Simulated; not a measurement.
# Nb3GaSe2: one candidate of a structure search, part 2 of 3

Aim: relax a trial structure of Nb3GaSe2 and see where it ends.

DFT PBE, scalar-relativistic, plane waves, PAW.

**3. Coarse relaxation**

input.yaml

```yaml
crystal:
  lattice:
    - [3.90396266, 2.25395389, 2.77194598]
    - [-3.90396266, 2.25395389, 2.77194598]
    - [0.0, -4.50790778, 2.77194598]
  atoms:
    - { symbol: Nb, position: [0.0, 0.5, 0.0] }
    - { symbol: Nb, position: [0.0, 0.0, 0.5] }
    - { symbol: Nb, position: [0.5, 0.0, 0.0] }
    - { symbol: Ga, position: [0.5, 0.5, 0.5] }
    - { symbol: Se, position: [0.77080214, 0.77080214, 0.77080214] }
    - { symbol: Se, position: [0.22919786, 0.22919786, 0.22919786] }
basis:
  ecutwfc: 420
kpoints:
  mp_grid: { grid: [3, 3, 3] }
hamiltonian:
  xc: pbe
scf:
  occupations: { method: gaussian, width: 0.1 }
  lower_state_search: "off"
output:
  forces: true
  stress: true
  eigenvalues: true
relax:
  adjacent_minimum: "off"
  f_tol: 0.04
  max_steps: 70
  cell: { stress_tol: 0.4 }
```

Run with:

```bash
$ dft run input.yaml --threads 1 --pin off --max-ram 2560MiB --backend cpu --events-out ev --progress --plain --runs-dir out
```

The log of the run:

```text
Warning: RAYON_NUM_THREADS=1 ignored (pool sized by the plan → 1); use --threads N
Engine: dft, x86_64-unknown-linux-gnu
Pseudopotentials: kind: paw
Pseudopotential: Nb, paw, valence charge 13, recommended cutoff 420 eV (normal), Nb.paw
Pseudopotential: Ga, paw, valence charge 13, recommended cutoff 420 eV (normal), Ga.paw
Pseudopotential: Se, paw, valence charge 16, recommended cutoff 420 eV (normal), Se.paw
Functional definition: PBE
  parameter kappa = 0.804
  parameter beta = 0.06672455060314922
  exchange = pbe_x(kappa = kappa, mu = beta*pi^2/3)
  correlation = pbe_c(beta = beta)
Crystal: 6 atoms, lattice volume = 146.348 Å³
Basis set: ecut = 420 eV, 2829 PW (Γ), exchange–correlation on 72×72×72 points (8 copies of the dense FFT grid, shifted against one another)
Bands: 51, of which v1, the nominal top of the filled ones, is band 42 counted from 1 (41 counted from 0)
Symmetry: 12 space group operations
Space group: R-3m (ITA 166), of the structure as read, at distance tolerance 5.3e-5 Å
k-points: 6 of 27
Non-local potential: Nb, projectors of the file, l = 0: 3, l = 1: 2, l = 2: 2, l = 3: 1
Non-local potential: Ga, projectors of the file, l = 0: 2, l = 1: 2, l = 2: 3, l = 3: 1
Non-local potential: Se, projectors of the file, l = 0: 2, l = 1: 2, l = 2: 3, l = 3: 1
PAW form: soft (Blöchl's): semilocal exchange-correlation on the pseudo side does not see the compensation charge
PAW one-centre angular grid: Nb, 590 points (default); XC on 64 Gauss nodes
PAW one-centre angular grid: Ga, 590 points (default); XC on 64 Gauss nodes
PAW one-centre angular grid: Se, 590 points (default); XC on 64 Gauss nodes
Initial density: superposition of atomic densities (neutral atoms: chi_scale 0, normalization atom), corrected by the library's trained network
Initial wavefunctions: pseudopotential atomic-orbital guess
Functional: x = pbe(κ = 0.804, μ = 0.2195149727645171), c = pbe(β = 0.06672455060314922)
SCF iter   1: F=—  HF=-28369.229671 eV  |F-HF|=—  |Δ(HF+E_count)|=         —  Δρ=1.12e-2  dr2=1.39e-1  ethr=1.77e-3  ⟨swp⟩=6.0  Hψ=1050  notcnv=0
preconditioner: auto → Resta (q_TF=auto, 2.487 Å⁻¹)  ε∞=6.2  [insulator: Δε(μ)=0.143 eV  Ē_g=8.542 eV  σ=0.100 eV  W_gap=0.59  n_scr=32 (ndim 8)  ℏωp=19.4 eV  f_vac=0.000  D(μ)=4.74/eV (n_scr^D=32)  ε∞_Penn≈6.2]
SCF iter   2: F=—  HF=-28369.202393 eV  |F-HF|=—  |Δ(HF+E_count)|=   2.73e-2  Δρ=5.39e-3  dr2=3.20e-2  ethr=1.66e-4  ⟨swp⟩=1.0  Hψ=354  notcnv=0
preconditioner: auto → Kerker (q_TF=auto, 2.487 Å⁻¹)  [metal: Δε(μ)=0.096 eV  Ē_g=8.492 eV  σ=0.100 eV  W_gap=0.46  n_scr=32 (ndim 8)  ℏωp=19.4 eV  f_vac=0.000  D(μ)=5.09/eV (n_scr^D=32)]
SCF iter   3: F=—  HF=-28369.197700 eV  |F-HF|=—  |Δ(HF+E_count)|=   4.69e-3  Δρ=1.11e-3  dr2=1.20e-3  ethr=3.81e-5  ⟨swp⟩=3.0  Hψ=563  notcnv=0
SCF iter   4: F=—  HF=-28369.197694 eV  |F-HF|=—  |Δ(HF+E_count)|=   6.45e-6  Δρ=5.03e-4  dr2=2.64e-4  ethr=1.42e-6  ⟨swp⟩=2.0  Hψ=413  notcnv=0
SCF iter   5: F=—  HF=-28369.197583 eV  |F-HF|=—  |Δ(HF+E_count)|=   1.11e-4  Δρ=1.60e-4  dr2=3.95e-5  ethr=3.14e-7  ⟨swp⟩=2.0  Hψ=394  notcnv=0
SCF iter   6: F=—  HF=-28369.197627 eV  |F-HF|=—  |Δ(HF+E_count)|=   4.44e-5  Δρ=6.92e-5  dr2=7.57e-6  ethr=4.71e-8  ⟨swp⟩=2.7  Hψ=575  notcnv=0
SCF iter   7: F=—  HF=-28369.197627 eV  |F-HF|=—  |Δ(HF+E_count)|=   3.41e-8  Δρ=1.90e-5  dr2=8.13e-7  ethr=9.02e-9  ⟨swp⟩=2.0  Hψ=522  notcnv=0
SCF iter   8: F=—  HF=-28369.197627 eV  |F-HF|=—  |Δ(HF+E_count)|=   1.39e-7  Δρ=7.96e-6  dr2=1.22e-7  ethr=9.68e-10  ⟨swp⟩=2.0  Hψ=530  notcnv=0
SCF iter   9: F=-28369.197627 eV  HF=-28369.197627 eV  |F-HF|=2.27e-9  |Δ(HF+E_count)|=   4.72e-9  Δρ=2.84e-6  dr2=1.33e-8  ethr=1.19e-10  ⟨swp⟩=8.3  Hψ=1160  notcnv=0
SCF 1 converged in 9 iterations: F = -28369.197627 eV  dr2 = 1.33e-8
relax step   1: F+E_penalty+E_count = -28369.19762711 eV  Δ(F+E_penalty+E_count) = +0.000e0 eV  max|allowed force component| = 6.301e-1 eV/Å  Δτ_max = 0.0000 Å  P = +10.923 GPa  Ω = 146.348 Å³  (9 SCF iters, dr2 threshold 1.00e-7 eV, accepted)
Crystal: 6 atoms, lattice volume = 161.910 Å³
Basis set: ecut = 420 eV, 3165 PW (Γ), exchange–correlation on 72×72×72 points (8 copies of the dense FFT grid, shifted against one another)
Initial density: handed on by an earlier stage of this run
Initial wavefunctions: those handed on with the density
iter 1 solved again at ethr=1.72e-4 eV; its pass at ethr=3.10e-3 eV (dr2=1.44e-1 eV) is discarded
SCF iter   1: F=—  HF=-28369.996719 eV  |F-HF|=—  |Δ(HF+E_count)|=         —  Δρ=8.08e-3  dr2=1.44e-1  ethr=1.72e-4  ⟨swp⟩=2.0  Hψ=1627  notcnv=0
preconditioner: auto → Kerker (q_TF=auto, 2.446 Å⁻¹)  [metal: Δε(μ)=0.075 eV  Ē_g=8.128 eV  σ=0.100 eV  W_gap=0.37  n_scr=32 (ndim 8)  ℏωp=18.5 eV  f_vac=0.002  D(μ)=8.98/eV (n_scr^D=86)]
SCF iter   2: F=—  HF=-28369.970400 eV  |F-HF|=—  |Δ(HF+E_count)|=   2.63e-2  Δρ=4.15e-3  dr2=4.46e-2  ethr=1.71e-4  ⟨swp⟩=1.8  Hψ=331  notcnv=0
SCF iter   3: F=—  HF=-28369.961401 eV  |F-HF|=—  |Δ(HF+E_count)|=   9.00e-3  Δρ=9.46e-4  dr2=2.73e-3  ethr=5.31e-5  ⟨swp⟩=2.5  Hψ=560  notcnv=0
SCF iter   4: F=—  HF=-28369.960940 eV  |F-HF|=—  |Δ(HF+E_count)|=   4.61e-4  Δρ=5.19e-4  dr2=5.79e-4  ethr=3.24e-6  ⟨swp⟩=2.0  Hψ=539  notcnv=0
SCF iter   5: F=—  HF=-28369.960846 eV  |F-HF|=—  |Δ(HF+E_count)|=   9.41e-5  Δρ=1.72e-4  dr2=8.24e-5  ethr=6.90e-7  ⟨swp⟩=2.0  Hψ=543  notcnv=0
SCF iter   6: F=—  HF=-28369.960840 eV  |F-HF|=—  |Δ(HF+E_count)|=   5.74e-6  Δρ=1.01e-4  dr2=1.96e-5  ethr=9.81e-8  ⟨swp⟩=2.0  Hψ=536  notcnv=0
SCF iter   7: F=—  HF=-28369.960838 eV  |F-HF|=—  |Δ(HF+E_count)|=   1.80e-6  Δρ=4.17e-5  dr2=3.64e-6  ethr=2.34e-8  ⟨swp⟩=2.5  Hψ=536  notcnv=0
SCF iter   8: F=-28369.960839 eV  HF=-28369.960839 eV  |F-HF|=7.21e-9  |Δ(HF+E_count)|=   8.45e-7  Δρ=1.07e-5  dr2=3.78e-7  ethr=7.14e-10  ⟨swp⟩=4.7  Hψ=1332  notcnv=0
SCF 2 converged in 8 iterations: F = -28369.960839 eV  dr2 = 3.78e-7
relax step   2: F+E_penalty+E_count = -28369.96083898 eV  Δ(F+E_penalty+E_count) = -7.632e-1 eV  max|allowed force component| = 1.110e0 eV/Å  Δτ_max = 0.0596 Å  P = +1.147 GPa  Ω = 161.910 Å³  energy of the carried Pulay correction = -2.263e-3 eV  (8 SCF iters, dr2 threshold 6.00e-7 eV, accepted)
Crystal: 6 atoms, lattice volume = 162.367 Å³
Basis set: ecut = 420 eV, 3177 PW (Γ), exchange–correlation on 72×72×72 points (8 copies of the dense FFT grid, shifted against one another)
iter 1 solved again at ethr=5.99e-4 eV; its pass at ethr=3.10e-3 eV (dr2=5.03e-1 eV) is discarded
SCF iter   1: F=—  HF=-28370.532162 eV  |F-HF|=—  |Δ(HF+E_count)|=         —  Δρ=1.46e-2  dr2=5.04e-1  ethr=5.99e-4  ⟨swp⟩=1.0  Hψ=1722  notcnv=0
preconditioner: auto → Kerker (q_TF=auto, 2.444 Å⁻¹)  [metal: Δε(μ)=0.019 eV  Ē_g=8.073 eV  σ=0.100 eV  W_gap=0.10  n_scr=44 (ndim 8)  ℏωp=18.4 eV  f_vac=0.005  D(μ)=9.20/eV (n_scr^D=80)]
SCF iter   2: F=—  HF=-28370.428650 eV  |F-HF|=—  |Δ(HF+E_count)|=   1.04e-1  Δρ=7.63e-3  dr2=1.76e-1  ethr=5.99e-4  ⟨swp⟩=2.8  Hψ=410  notcnv=0
SCF iter   3: F=—  HF=-28370.387157 eV  |F-HF|=—  |Δ(HF+E_count)|=   4.15e-2  Δρ=1.78e-3  dr2=8.63e-3  ethr=2.09e-4  ⟨swp⟩=3.0  Hψ=610  notcnv=0
SCF iter   4: F=—  HF=-28370.384480 eV  |F-HF|=—  |Δ(HF+E_count)|=   2.68e-3  Δρ=1.01e-3  dr2=2.30e-3  ethr=1.03e-5  ⟨swp⟩=2.0  Hψ=537  notcnv=0
SCF iter   5: F=—  HF=-28370.384184 eV  |F-HF|=—  |Δ(HF+E_count)|=   2.96e-4  Δρ=3.62e-4  dr2=5.13e-4  ethr=2.74e-6  ⟨swp⟩=2.0  Hψ=461  notcnv=0
SCF iter   6: F=—  HF=-28370.384130 eV  |F-HF|=—  |Δ(HF+E_count)|=   5.38e-5  Δρ=1.84e-4  dr2=9.32e-5  ethr=6.11e-7  ⟨swp⟩=2.0  Hψ=540  notcnv=0
SCF iter   7: F=—  HF=-28370.384131 eV  |F-HF|=—  |Δ(HF+E_count)|=   9.84e-7  Δρ=7.72e-5  dr2=1.27e-5  ethr=1.11e-7  ⟨swp⟩=2.0  Hψ=437  notcnv=0
SCF iter   8: F=—  HF=-28370.384136 eV  |F-HF|=—  |Δ(HF+E_count)|=   4.49e-6  Δρ=2.32e-5  dr2=1.68e-6  ethr=1.52e-8  ⟨swp⟩=2.0  Hψ=500  notcnv=0
SCF iter   9: F=-28370.384136 eV  HF=-28370.384136 eV  |F-HF|=4.95e-8  |Δ(HF+E_count)|=   5.16e-7  Δρ=8.15e-6  dr2=1.58e-7  ethr=7.14e-10  ⟨swp⟩=7.3  Hψ=1481  notcnv=0
SCF 3 converged in 9 iterations: F = -28370.384136 eV  dr2 = 1.58e-7
relax step   3: F+E_penalty+E_count = -28370.38413621 eV  Δ(F+E_penalty+E_count) = -4.233e-1 eV  max|allowed force component| = 6.535e-1 eV/Å  Δτ_max = 0.1926 Å  P = -0.909 GPa  Ω = 162.367 Å³  energy of the carried Pulay correction = -2.326e-3 eV  (9 SCF iters, dr2 threshold 6.00e-7 eV, accepted)
[... 14 lines left out ...]
relax step   4: F+E_penalty+E_count = -28370.43911299 eV  Δ(F+E_penalty+E_count) = -5.498e-2 eV  max|allowed force component| = 6.176e-1 eV/Å  Δτ_max = 0.1654 Å  P = -1.014 GPa  Ω = 158.151 Å³  energy of the carried Pulay correction = -1.738e-3 eV  (9 SCF iters, dr2 threshold 6.00e-7 eV, accepted)
[... 13 lines left out ...]
relax step   5: F+E_penalty+E_count = -28370.48627514 eV  Δ(F+E_penalty+E_count) = -4.716e-2 eV  max|allowed force component| = 3.039e-2 eV/Å  Δτ_max = 0.0594 Å  P = +0.065 GPa  Ω = 156.563 Å³  energy of the carried Pulay correction = -1.512e-3 eV  (8 SCF iters, dr2 threshold 6.00e-7 eV, accepted)
Basis set: ecut = 420 eV, 3039 PW (Γ), exchange–correlation on 80×80×80 points (8 copies of the dense FFT grid, shifted against one another)
Initial wavefunctions: pseudopotential atomic-orbital guess (no wavefunctions were taken with the density)
iter 1 solved again at ethr=2.07e-7 eV; its pass at ethr=3.10e-3 eV (dr2=1.74e-4 eV) is discarded
SCF iter   1: F=—  HF=-28370.476068 eV  |F-HF|=—  |Δ(HF+E_count)|=         —  Δρ=1.01e-3  dr2=5.63e-5  ethr=2.07e-7  ⟨swp⟩=3.0  Hψ=1800  notcnv=0
preconditioner: auto → Kerker (q_TF=auto, 2.459 Å⁻¹)  [metal: Δε(μ)=0.028 eV  Ē_g=8.172 eV  σ=0.100 eV  W_gap=0.16  n_scr=42 (ndim 8)  ℏωp=18.8 eV  f_vac=0.000  D(μ)=9.24/eV (n_scr^D=92)]
SCF iter   2: F=—  HF=-28370.485809 eV  |F-HF|=—  |Δ(HF+E_count)|=   9.74e-3  Δρ=5.10e-4  dr2=1.05e-5  ethr=6.70e-8  ⟨swp⟩=2.0  Hψ=390  notcnv=0
SCF iter   3: F=—  HF=-28370.488975 eV  |F-HF|=—  |Δ(HF+E_count)|=   3.17e-3  Δρ=1.05e-4  dr2=9.48e-7  ethr=1.25e-8  ⟨swp⟩=2.0  Hψ=402  notcnv=0
SCF iter   4: F=—  HF=-28370.489107 eV  |F-HF|=—  |Δ(HF+E_count)|=   1.32e-4  Δρ=1.22e-5  dr2=1.41e-7  ethr=1.13e-9  ⟨swp⟩=2.0  Hψ=429  notcnv=0
SCF iter   5: F=—  HF=-28370.489107 eV  |F-HF|=—  |Δ(HF+E_count)|=   4.63e-7  Δρ=3.40e-6  dr2=3.27e-8  ethr=1.68e-10  ⟨swp⟩=2.0  Hψ=537  notcnv=0
SCF iter   6: F=—  HF=-28370.489107 eV  |F-HF|=—  |Δ(HF+E_count)|=   2.43e-8  Δρ=1.20e-6  dr2=5.74e-9  ethr=3.89e-11  ⟨swp⟩=2.8  Hψ=430  notcnv=0
SCF iter   7: F=-28370.489107 eV  HF=-28370.489107 eV  |F-HF|=2.69e-10  |Δ(HF+E_count)|=  2.29e-10  Δρ=6.41e-7  dr2=1.52e-9  ethr=4.57e-12  ⟨swp⟩=4.0  Hψ=1010  notcnv=0
SCF 6 converged in 7 iterations: F = -28370.489107 eV  dr2 = 1.52e-9
relax step   6: F+E_penalty+E_count = -28370.48910718 eV  Δ(F+E_penalty+E_count) = -2.832e-3 eV  max|allowed force component| = 3.133e-2 eV/Å  Δτ_max = 0.0000 Å  P = +0.085 GPa  Ω = 156.563 Å³  stress off target by 1.29e-1 GPa  SCF on the basis re-selected at this cell (its energy is not comparable with the rows above)  (7 SCF iters)
basis re-selected at this cell: Δ(F+E_penalty+E_count) = -2.832e-3 eV, ΔP = +0.020 GPa vs the last step (what re-selecting the basis moved, of the pressure what is left beyond the Pulay correction that the steps carried, after the strain that the cell walked since its last selection, with what the two solves' SCF thresholds leave and, on support functions, any second-order correction that the steps lacked; it is no measure of the basis error at this ecutwfc). The dense FFT grid was sized anew with the basis: this SCF ran on 40×40×40 points, the steps before it on 36×36×36, so part of this shift can come from that change (see relax.cell in the input reference). This SCF's stress stands 1.29e-1 GPa from its target on what of the cell is left free (relax.cell.stress_tol is 4.00e-1 GPa) and its largest allowed force component is 3.13e-2 eV/Å (relax.f_tol is 4.00e-2 eV/Å): within both
SCF converged after 7 iterations
Free energy (F): -28370.489107 eV
Harris-Foulkes:  -28370.489107 eV  (|F-HF|=2.69e-10)
Internal energy: -28370.442897 eV  (E = F + TS)
E sigma→0 (E₀):  -28370.466002 eV
Entropy (-TS):   -0.046210 eV (-7.702 meV/atom)
Fermi energy:    9.750435 eV
--- Per-component energies (eV) ---
  E_band       = -1342.297160
  E_kinetic    = 1525.930175
  E_local      = -11087.959435  (includes V_loc(G=0)·N_el)
  E_nonlocal   = -401.045991
  E_hartree    = 4897.850567
  E_xc         = -795.640140
  E_vxc        = -881.721341  (∫ρ·V_xc dr)
  E_paw        = -15030.988915  (= ΣΔE_a)
  E_vpaw       = -293.203216  (= ΣTr[D̂ρ^β])
  E_aug_tail   = -0.001268  (compensation charges beyond the density's cutoff)
  E_ewald      = -7478.587889
  E_smearing   = -0.046210  (= −TS)
  E_closure    = 0.000000  (closes the sum)
  Σ components = -28370.489107   (vs F -28370.489107, Δ=0.00e0)
--- Forces (eV/Å), atoms counted from 1 ---
  atom   1  Nb    -0.00000000    -0.00000000    -0.00000000
  atom   2  Nb     0.00000000     0.00000000     0.00000000
  atom   3  Nb    -0.00000000    -0.00000000    -0.00000000
  atom   4  Ga     0.00000000     0.00000000     0.00000000
  atom   5  Se     0.00000000     0.00000000    -0.03132780
  atom   6  Se    -0.00000000    -0.00000000     0.03132780
  max |Σ_I F_I| component: 2.31e-18 eV/Å
--- Stress (GPa, compression-positive) ---
        0.128960       0.000000      -0.000000
        0.000000       0.128960       0.000000
       -0.000000       0.000000      -0.001697
  P = ⅓ Tr σ = 0.0854 GPa (0.854 kbar)
--- Band table (eV; the first three rows and the last of 6) ---
  k-point 0: bands = ["-45.6348", "-45.6225", "-45.6225", "-39.1575", "-39.1469", "-39.1067", "-39.1067", "-39.1033", "-39.1033", "-39.0253", "-39.0253", "-39.0229", "-39.0229", "-21.9202", "-21.8729", "-21.8729", "-21.7283", "-21.7047", "-21.7047", "-21.5818", "-21.5818", "-21.5092", "-6.1728", "-5.3157", "-5.3157", "-5.2562", "-5.2562", "-4.9663", "-3.9031", "1.9239", "4.1481", "4.1481", "5.7188", "5.7188", "6.2420", "6.7671", "8.5090", "8.5090", "8.6253", "8.6253", "9.2575", "9.7574", "9.7574", "9.7617", "9.7617", "10.5922", "10.8817", "10.8817", "11.2131", "11.8326", "12.0696"]
  k-point 1: bands = ["-45.6322", "-45.6251", "-45.6225", "-39.1578", "-39.1466", "-39.1067", "-39.1066", "-39.1033", "-39.1033", "-39.0253", "-39.0249", "-39.0233", "-39.0229", "-21.9104", "-21.8833", "-21.8726", "-21.7210", "-21.6980", "-21.6895", "-21.5965", "-21.5796", "-21.5288", "-5.9160", "-5.3151", "-5.3142", "-5.2561", "-5.2558", "-5.2276", "-3.9422", "2.6100", "4.2435", "4.2563", "4.4544", "5.1966", "5.4100", "7.5654", "8.4904", "8.5640", "9.1095", "9.1442", "9.4697", "9.5017", "9.9980", "10.2826", "10.4809", "10.5315", "10.5617", "10.8500", "11.0398", "11.7227", "11.9310"]
  k-point 2: bands = ["-45.6289", "-45.6281", "-45.6229", "-39.1582", "-39.1461", "-39.1067", "-39.1066", "-39.1033", "-39.1033", "-39.0255", "-39.0247", "-39.0234", "-39.0227", "-21.9173", "-21.8841", "-21.8664", "-21.7106", "-21.7059", "-21.6742", "-21.6134", "-21.5576", "-21.5526", "-5.7886", "-5.3168", "-5.3138", "-5.2610", "-5.2556", "-5.2519", "-4.0258", "2.7677", "3.5380", "4.1412", "4.5908", "5.2332", "5.9852", "7.9758", "7.9804", "8.7950", "9.2631", "9.3107", "9.4503", "9.7307", "9.7767", "9.9739", "10.3065", "10.3546", "10.6029", "10.7590", "10.8426", "11.2784", "11.5667"]
  k-point 5: bands = ["-45.6309", "-45.6281", "-45.6208", "-39.1586", "-39.1457", "-39.1066", "-39.1066", "-39.1033", "-39.1033", "-39.0255", "-39.0250", "-39.0232", "-39.0227", "-21.9274", "-21.8773", "-21.8666", "-21.7270", "-21.7173", "-21.6594", "-21.6369", "-21.5461", "-21.5251", "-5.8747", "-5.3154", "-5.3146", "-5.2559", "-5.2559", "-4.9155", "-4.2622", "2.7405", "3.6767", "3.8068", "4.4079", "5.6391", "5.6870", "7.7681", "8.1041", "8.7473", "9.0815", "9.4118", "9.4304", "9.6361", "9.9607", "10.0476", "10.3307", "10.4863", "10.5477", "10.9717", "11.2514", "11.8245", "12.2874"]
--- Relaxed structure (5 steps of the walk, 5 accepted, 1 SCFs on fresh bases) ---
  F+E_penalty+E_count = -28370.48910718 eV   max|allowed force component| = 3.133e-2 eV/Å   (the final SCF, on the basis selected at the relaxed cell)
  cell:  # Å, volume = 156.5628 Å³
    - [4.220981899597359, 2.4369850359770737, 2.536710732029886]
    - [-4.220981899597359, 2.4369850359770737, 2.536710732029886]
    - [3.3459046721249946e-34, -4.8739700719541466, 2.536710732029886]
  atoms:
    - { symbol: Nb, position: [-2.7755575615628914e-17, 0.5, 0.0] }
    - { symbol: Nb, position: [2.7755575615628914e-17, 2.7755575615628914e-17, 0.4999999999999999] }
    - { symbol: Nb, position: [0.5, -2.7755575615628914e-17, 0.0] }
    - { symbol: Ga, position: [0.5, 0.5, 0.49999999999999994] }
    - { symbol: Se, position: [0.8138695372899656, 0.8138695372899656, 0.8138695372899656] }
    - { symbol: Se, position: [0.18613046271003444, 0.18613046271003444, 0.18613046271003442] }
```

Wall time 53 s (1 thread of AMD EPYC (Zen 3), shared host); peak memory 0.46 GiB.

The steps of the relaxation:

| step | E - E(step 1) (eV/cell) | largest force component (eV/Å) | pressure (GPa) | volume (Å³) |
| --- | --- | --- | --- | --- |
| 1 | 0.0000 | 0.6301 | 10.92 | 146.35 |
| 2 | -0.7632 | 1.1104 | 1.15 | 161.91 |
| 3 | -1.1865 | 0.6535 | -0.91 | 162.37 |
| 4 | -1.2415 | 0.6176 | -1.01 | 158.15 |
| 5 | -1.2886 | 0.0304 | 0.07 | 156.56 |
| 6 | -1.2915 | 0.0313 | 0.09 | 156.56 |

Step 1 is the start. Step 6 repeats the geometry before it on a plane-wave basis chosen anew for that cell, so its energy need not be comparable with the rows above.

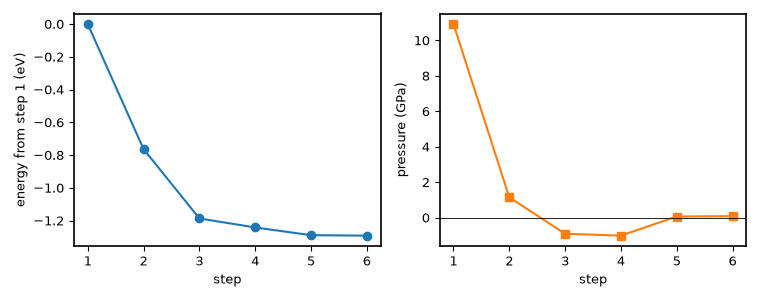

Energy and pressure along the relaxation.

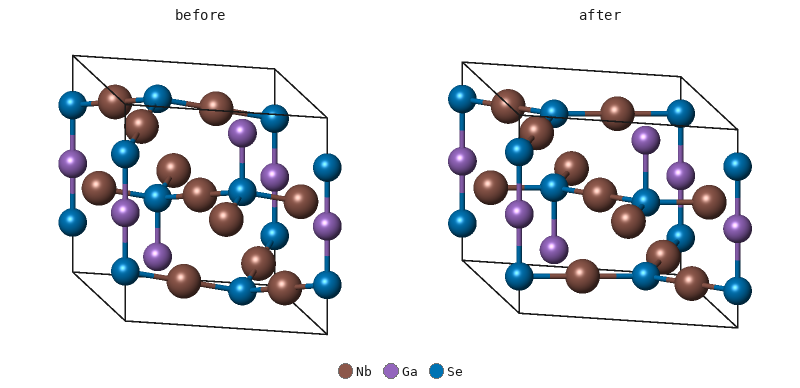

Before and after, at one scale.

Lengths and angles in the start's conventional setting:

|  | before | after | change |
| --- | --- | --- | --- |
| a (Å) | 7.808 | 8.442 | +8.1 % |
| b (Å) | 7.808 | 8.442 | +8.1 % |
| c (Å) | 8.316 | 7.610 | -8.5 % |
| volume (Å³/atom) | 24.39 | 26.09 | +7.0 % |
| shortest distance (Å) | 2.252 | 2.389 | +6.1 % |
| space group (0.01 Å) | R-3m | R-3m | same |

Forces and stress were held to the start's 12 operations: a distortion of lower symmetry was not tested.

[end of part 2 of 3]
